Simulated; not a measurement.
## RbBr (Pm-3m): heat capacity C_V against temperature, fitted and tested on a withheld row

System: RbBr (Pm-3m), 1 Rb and 1 Br in the cell. Cell as run: a = 3.968, b = 3.968, c = 3.968 Å, angles 90.0, 90.0, 90.0°, 2 atoms. From the study “RbBr (Pm-3m): from the cell to its phonons”.

Method: DFT LDA, scalar-relativistic, plane waves, PAW; PAW set soft_1. Settings shared by all rows: cutoff 420 eV, 8×8×8 k-mesh, 4×4×4 q-mesh, fixed occupations, PAW set soft 1. Without the field, the optical modes at Γ form one degenerate level at 89 cm⁻¹. With the macroscopic field of the longitudinal modes the top of the zone-centre spectrum lies at 130 cm⁻¹, against 89 cm⁻¹ without it. These are harmonic frequencies at zero temperature: anharmonic shifts, linewidths and thermal expansion are left out.

Harmonic thermodynamic functions per atom, from the density of states. Interpolated from a 4×4×4 q mesh.

The table, with one value held back:

| temperature (K) | heat capacity C_V (J/mol-atom/K) |
| --- | --- |
| 0 | 0.00 |
| 50 | 16.86 |
| 100 | 22.45 |
| 200 | ? |
| 300 | 24.64 |
| 400 | 24.77 |
| 500 | 24.83 |
| 600 | 24.87 |
| 700 | 24.89 |
| 800 | 24.90 |
| 900 | 24.91 |
| 1000 | 24.91 |

Q: What heat capacity C_V should the row at temperature = 200 K hold? Fit a suitable law to the other rows.

**Law.** At high temperature the harmonic heat capacity approaches 3R as C_V = 3R (1 − Θ²/20T² + b/T⁴), a parabola in 1/T², with Θ the second-moment Debye temperature. Only rows above 0.85 × 3R are used. In symbols, C_V = c0 + c1 w + c2 w², w = 10⁴/T², with heat capacity C_V in J/mol-atom/K.

**Fit.** Least squares on 9 rows gives c0 = 24.9427, c1 = -2.7581 and c2 = 0.2654.

| temperature (K) | w | computed | fit | computed − fit |
| --- | --- | --- | --- | --- |
| 100 | 1 | 22.45 | 22.450 | 0.000 |
| 300 | 0.11111 | 24.64 | 24.640 | 0.000 |
| 400 | 0.0625 | 24.77 | 24.771 | -0.001 |
| 500 | 0.04 | 24.83 | 24.833 | -0.003 |
| 600 | 0.027778 | 24.87 | 24.866 | 0.004 |
| 700 | 0.020408 | 24.89 | 24.887 | 0.003 |
| 800 | 0.015625 | 24.90 | 24.900 | 0.000 |
| 900 | 0.012346 | 24.91 | 24.909 | 0.001 |
| 1000 | 0.01 | 24.91 | 24.915 | -0.005 |

The intercept, 24.94, stands against 3R = 24.94 J/(mol K). From the linear term, Θ = √(−20 × 10⁴ c1 / c0) = 149 K.

**Prediction.** At temperature = 200 K, w = 0.25, so the law predicts 24.270 J/mol-atom/K. The computed value is 24.28 J/mol-atom/K, 0.010 above the prediction (under 0.1 % of it). The row lies between fitted rows, so this is an interpolation. The miss is 3.8 times the rms residual of the fit, 0.003.

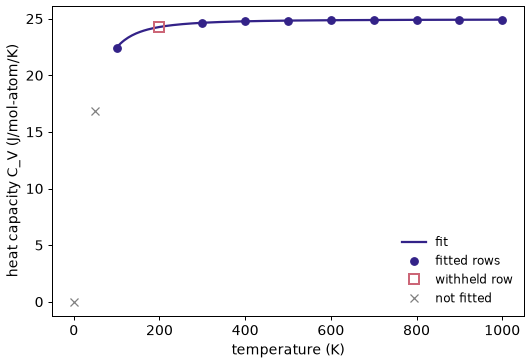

The rows, the fitted law and the withheld row.

Run time: 91 s on 4 threads of Arm Neoverse V1, shared host (DFPT phonons, LDA, RbBr, 2 atoms, k-mesh 8×8×8, cutoff 420 eV, q-mesh 4×4×4).

[Hosts, paths, dates, database ids (printed as entryN), source tags and the programs' standing remarks are cut or masked in the printed files.]
